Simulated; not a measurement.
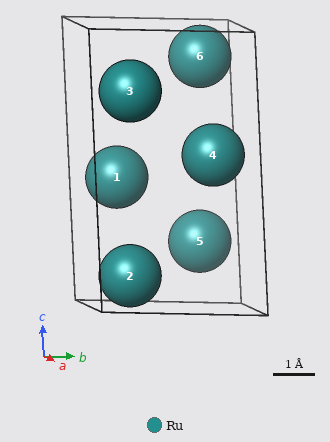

The structure as given in the input (spheres-only view of the reduced cell, seen slightly off an axis; atoms are numbered from 1 in the order of the input). An atom can appear more than once, as a periodic image.

**Ru: single-point calculation**

System: Ru (P-1, 6 atoms in the cell).
Method: DFT PBE, scalar-relativistic, plane waves, PAW, no spin polarisation.

The structure derives from an entry of the Crystallography Open Database. It belongs to a series of runs on one base structure; here: band edges of the strained film's bulk. Figures and captions count atoms from 1; the log counts them from 0 in places.

What the program printed:
```
Engine: dft, x86_64-unknown-linux-gnu
Pseudopotentials: kind: paw
Pseudopotential: Ru, paw, valence charge 16, recommended cutoff 420 eV (normal), Ru.paw
Functional definition: PBE
  parameter kappa = 0.804
  parameter beta = 0.06672455060314922
  exchange = pbe_x(kappa = kappa, mu = beta*pi^2/3)
  correlation = pbe_c(beta = beta)
Crystal: 6 atoms, lattice volume = 81.685 Å³
Basis set: ecut = 420 eV, 1601 PW (Γ), exchange–correlation on 72×120×40 points (8 copies of the dense FFT grid, shifted against one another)
Bands: 58, of which v1, the nominal top of the filled ones, is band 48 counted from 1 (47 counted from 0)
Symmetry: 6 space group operations
Space group: P-1 (ITA 2), of the structure as read, at distance tolerance 4.3e-5 Å
k-points: 281 of 560
Non-local potential: Ru, projectors of the file, l = 0: 3, l = 1: 2, l = 2: 2, l = 3: 1
PAW form: soft (Blöchl's): semilocal exchange-correlation on the pseudo side does not see the compensation charge
PAW one-centre angular grid: Ru, 590 points (default); XC on 64 Gauss nodes
Initial density: superposition of atomic densities (neutral atoms: chi_scale 0, normalization atom), corrected by the library's trained network
Initial wavefunctions: pseudopotential atomic-orbital guess
Functional: x = pbe(κ = 0.804, μ = 0.2195149727645171), c = pbe(β = 0.06672455060314922)
SCF iter   1: F=—  HF=-35271.967742 eV  |F-HF|=—  |Δ(HF+E_count)|=         —  Δρ=7.05e-3  dr2=9.59e-3  ethr=1.77e-3  ⟨swp⟩=5.3  Hψ=51330  notcnv=0
preconditioner: auto → Kerker (q_TF=auto, 2.803 Å⁻¹)  [metal: Δε(μ)=0.002 eV  Ē_g=5.019 eV  σ=0.100 eV  W_gap=0.01  n_scr=32 (ndim 8)  ℏωp=28.5 eV  f_vac=0.000  D(μ)=4.16/eV (n_scr^D=42)]
SCF iter   2: F=—  HF=-35271.975341 eV  |F-HF|=—  |Δ(HF+E_count)|=   7.60e-3  Δρ=3.99e-3  dr2=3.09e-3  ethr=9.99e-6  ⟨swp⟩=2.0  Hψ=29274  notcnv=0
SCF iter   3: F=—  HF=-35271.978281 eV  |F-HF|=—  |Δ(HF+E_count)|=   2.94e-3  Δρ=3.99e-4  dr2=4.61e-5  ethr=3.22e-6  ⟨swp⟩=2.0  Hψ=21897  notcnv=0
SCF iter   4: F=—  HF=-35271.978283 eV  |F-HF|=—  |Δ(HF+E_count)|=   2.48e-6  Δρ=6.33e-5  dr2=1.59e-6  ethr=4.81e-8  ⟨swp⟩=2.0  Hψ=28995  notcnv=0
SCF iter   5: F=—  HF=-35271.978284 eV  |F-HF|=—  |Δ(HF+E_count)|=   1.74e-7  Δρ=1.81e-5  dr2=1.82e-7  ethr=1.65e-9  ⟨swp⟩=2.1  Hψ=29219  notcnv=0
SCF iter   6: F=-35271.978284 eV  HF=-35271.978284 eV  |F-HF|=3.14e-9  |Δ(HF+E_count)|=   1.20e-8  Δρ=3.87e-6  dr2=8.75e-9  ethr=1.04e-10  ⟨swp⟩=7.1  Hψ=56172  notcnv=0
SCF 1 converged in 6 iterations: F = -35271.978284 eV  dr2 = 8.75e-9
  greatest PAW one-centre occupation: 0.998 electrons in one spin orbital (limit 2), on the Ru atom at site 5 (counted from 0), in its partial waves of l = 0
```

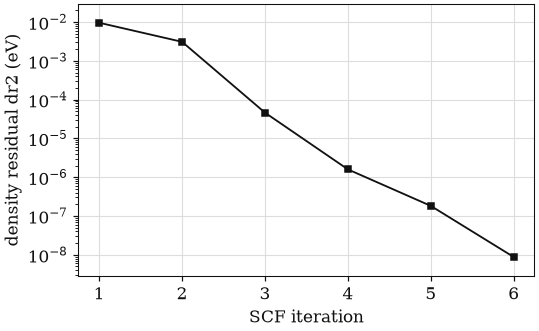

Convergence of the self-consistent field: density residual dr2 against the SCF iteration. The residual falls at every step.

```
SCF converged after 6 iterations
Free energy (F): -35271.978284 eV
Harris-Foulkes:  -35271.978284 eV  (|F-HF|=3.14e-9)
Internal energy: -35271.957426 eV  (E = F + TS)
E sigma→0 (E₀):  -35271.967855 eV
Entropy (-TS):   -0.020858 eV (-3.476 meV/atom)
Fermi energy:    23.448871 eV
--- Per-component energies (eV) ---
  E_band       = -324.860583
  E_kinetic    = 3086.366641
  E_local      = -7569.092738  (includes V_loc(G=0)·N_el)
  E_nonlocal   = 2057.940322
  E_hartree    = 2433.053565
  E_xc         = -1144.139150
  E_vxc        = -1436.530911  (∫ρ·V_xc dr)
  E_paw        = -20764.197485  (= ΣΔE_a)
  E_vpaw       = -1329.644461  (= ΣTr[D̂ρ^β])
  E_aug_tail   = -0.001116  (compensation charges beyond the density's cutoff)
  E_ewald      = -13371.887465
  E_smearing   = -0.020858  (= −TS)
  E_closure    = -0.000000  (closes the sum)
  Σ components = -35271.978284   (vs F -35271.978284, Δ=0.00e0)
--- Forces (eV/Å), atoms counted from 1 ---
  atom   1  Ru     0.00250376    -0.00068854    -0.00071504
  atom   2  Ru     0.00250376    -0.00068854    -0.00071504
  atom   3  Ru     0.00250376    -0.00068854    -0.00071504
  atom   4  Ru    -0.00250376     0.00068854     0.00071504
  atom   5  Ru    -0.00250376     0.00068854     0.00071504
  atom   6  Ru    -0.00250376     0.00068854     0.00071504
  max |Σ_I F_I| component: 8.67e-19 eV/Å
--- Stress (GPa, compression-positive) ---
        0.483661       8.851798      -0.003859
        8.851798      12.162223      -0.008155
       -0.003859      -0.008155       0.036648
  P = ⅓ Tr σ = 4.2275 GPa (42.275 kbar)
--- Band table (eV; the first three rows and the last of 281) ---
  k-point 0: bands = ["-49.6837", "-49.5551", "-49.5551", "-49.4749", "-49.4364", "-49.4364", "-20.1795", "-19.8630", "-19.8630", "-19.7964", "-19.7964", "-19.6198", "-19.6198", "-19.4605", "-19.4605", "-19.2665", "-19.2198", "-19.2029", "-19.2029", "-19.1773", "-19.1773", "-19.0909", "-19.0757", "-18.9978", "15.4781", "17.2672", "17.6808", "17.6808", "18.0599", "18.0599", "18.6838", "18.6838", "20.5256", "20.5256", "20.5588", "20.5588", "20.5793", "20.9848", "21.1397", "21.3181", "21.4400", "21.4400", "21.7557", "21.8945", "21.8945", "21.9389", "22.2262", "23.5642", "23.5642", "23.9990", "23.9990", "24.1732", "24.1732", "24.5821", "24.6345", "24.7871", "25.2543", "25.2543"]
  k-point 1: bands = ["-49.6765", "-49.5657", "-49.5386", "-49.4747", "-49.4435", "-49.4329", "-20.1573", "-19.9099", "-19.8789", "-19.7532", "-19.7320", "-19.7003", "-19.5734", "-19.4802", "-19.4301", "-19.2872", "-19.2316", "-19.2225", "-19.2036", "-19.1924", "-19.1846", "-19.1157", "-19.0926", "-19.0084", "15.6616", "17.3925", "17.7038", "17.7800", "18.0054", "18.1591", "18.6303", "19.0032", "20.0396", "20.3878", "20.4044", "20.5222", "20.6507", "21.0920", "21.1502", "21.2002", "21.2733", "21.6607", "21.7828", "21.8971", "21.9004", "22.0998", "22.2372", "23.1274", "23.3796", "23.4342", "24.0083", "24.0729", "24.1383", "24.6372", "25.0590", "25.2292", "25.3052", "26.0332"]
  k-point 2: bands = ["-49.6558", "-49.5689", "-49.5189", "-49.4741", "-49.4532", "-49.4334", "-20.0965", "-19.9517", "-19.8878", "-19.7777", "-19.6648", "-19.6529", "-19.5812", "-19.5187", "-19.3788", "-19.3505", "-19.2772", "-19.2588", "-19.2281", "-19.2185", "-19.2111", "-19.1913", "-19.1092", "-19.0358", "16.1792", "17.7381", "17.7930", "17.9177", "18.0212", "18.5130", "18.8860", "19.1741", "19.4348", "19.9885", "20.1038", "20.4543", "20.7196", "20.9034", "20.9717", "21.1021", "21.2977", "21.8182", "21.8521", "21.9231", "22.0418", "22.0599", "22.2021", "22.6018", "22.6808", "23.4816", "23.9968", "24.0018", "24.7308", "24.7485", "24.8821", "25.2006", "26.4712", "27.1477"]
  k-point 280: bands = ["-49.6205", "-49.5314", "-49.5215", "-49.5202", "-49.4904", "-49.4496", "-20.0188", "-19.8897", "-19.8885", "-19.8607", "-19.7712", "-19.4860", "-19.4276", "-19.4050", "-19.3849", "-19.3678", "-19.3043", "-19.2883", "-19.2319", "-19.2316", "-19.1877", "-19.1736", "-19.1445", "-19.1088", "16.8913", "17.5322", "17.7243", "17.7741", "18.1413", "18.5128", "18.9353", "19.0971", "19.6299", "19.9253", "20.1528", "20.5111", "20.5412", "20.9025", "21.0277", "21.2007", "21.2570", "21.3391", "21.6036", "22.0680", "22.0682", "22.7042", "22.8801", "23.0172", "23.2735", "23.4897", "23.8798", "24.2355", "24.4233", "24.4766", "24.7104", "24.7832", "24.8815", "25.2540"]
```

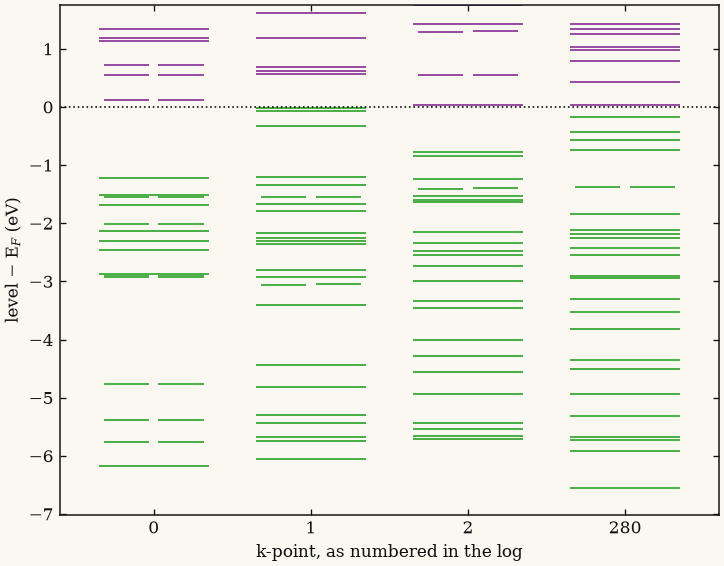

Kohn–Sham levels near the Fermi level (dotted) at the few k-points that the log prints; levels within 0.02 eV of each other stand side by side. The system is metallic on the full mesh.

This output came from the following input.

Input:
```yaml
crystal:
  lattice:
    - [5.1157960412, 1.344e-07, 0.0018561354]
    - [-2.5578978191, 7.6736944193, -0.002039102]
    - [-1.5092836733, 0.9830852519, 2.0800749021]
  atoms:
    - { symbol: Ru, position: [0.2501308508, 0.4458108127, 0.5805826517] }
    - { symbol: Ru, position: [0.2501308508, 0.1124774793, 0.5805826517] }
    - { symbol: Ru, position: [0.2501308508, 0.779144146, 0.5805826517] }
    - { symbol: Ru, position: [0.7498691492, 0.5541891873, 0.4194173483] }
    - { symbol: Ru, position: [0.7498691492, 0.220855854, 0.4194173483] }
    - { symbol: Ru, position: [0.7498691492, 0.8875225207, 0.4194173483] }
basis:
  ecutwfc: 420
kpoints:
  mp_grid: { grid: [7, 5, 16] }
hamiltonian:
  xc: pbe
scf:
  occupations: { method: gaussian, width: 0.1 }
output:
  forces: true
  stress: true
  eigenvalues: true
```

Launch command:
```bash
dft run input.yaml --threads 8 --pin off --max-ram 20480MiB --backend cpu --events-out ev --progress --plain --runs-dir out
```

Key numbers:

- outcome: converged
- space group (tolerance 0.01 Å): P-1 (2)
- electrons treated: 96
- free energy: −35271.9783 eV
- Fermi energy: 23.449 eV
- gap on the k-point mesh: none (metallic)
- pressure: 4.23 GPa
- largest force (length of the vector): 0.003 eV/Å
- hardware: 8 threads of Intel Xeon @ 2.50GHz (Skylake/Cascade Lake), 192 GiB of memory available, shared host
- wall time: 9.1 s (CPU time 62 s)
- peak memory: 1.2 GiB
